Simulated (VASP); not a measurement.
# The crystal structure of SrGeO₃

SrGeO₃ (space group Pm3̄m, No. 221); a = 3.772 Å. The picture shows the structure after relaxing cell and atoms with LDA in VASP.

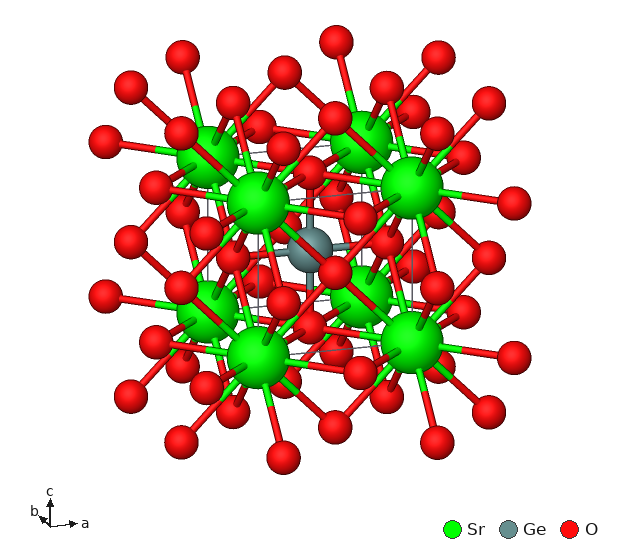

Atoms beyond the cell are drawn where they complete the neighbours of those inside.

**How many O atoms surround each Sr, and how are they arranged?** Twelve O, at the corners of a regular cuboctahedron, 2.67 Å away.

**By how many O atoms is Ge surrounded, and in which shape?** Six O, at the corners of a regular octahedron, 1.89 Å away.

The run (VASP, cell relaxation, LDA, SrGeO3, 5 atoms, k-mesh 6×6×6, cutoff 520 eV) took 10 s on 4 MPI ranks of Intel Xeon Platinum 8259CL at 2.50GHz (Skylake/Cascade Lake), shared host.
